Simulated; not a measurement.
# C on the N site in AlN: how the atoms around it move

C on the N site in AlN, a crystal with space group P6₃mc: charge state +1, in a supercell of 72 atoms. The atoms were relaxed with r²SCAN.

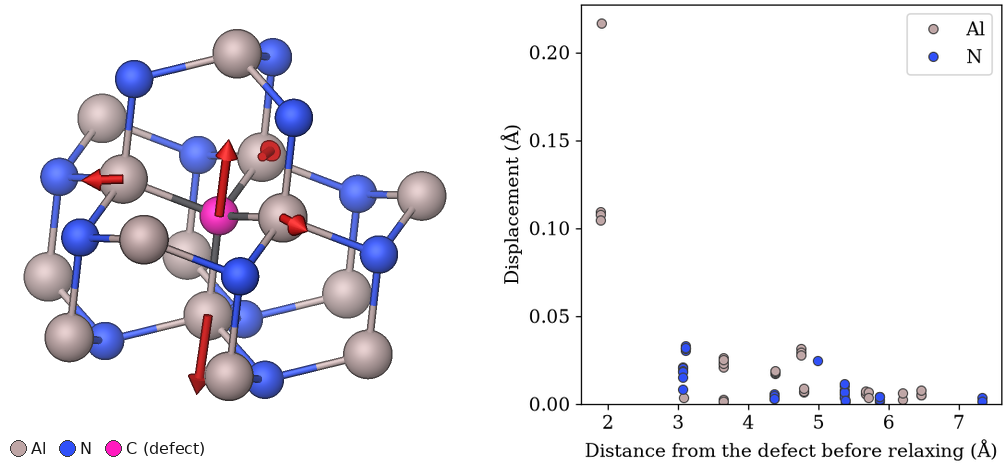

Left: the surroundings of the defect before relaxing, with arrows 7 times as long as the displacements. Right: how far each other atom moves.

The nearest neighbours of the C atom are four Al. Their distance from it grows from 1.89 to 2.03 Å on average. They don't all do so alike: afterwards they lie between 1.93 and 2.33 Å away. C itself leaves the site's centre by 0.21 Å. The largest displacement of another atom is 0.22 Å; beyond 4.7 Å, half the shortest distance between a defect and its periodic image, no atom moves by more than 0.04 Å.

Measured cost: 2.2 min on 4 threads of Arm Neoverse V1, shared host (relaxation of atoms, r2SCAN, Al36CN35, 72 atoms, charge +1, k-mesh 1×1×1, cutoff 500 eV).
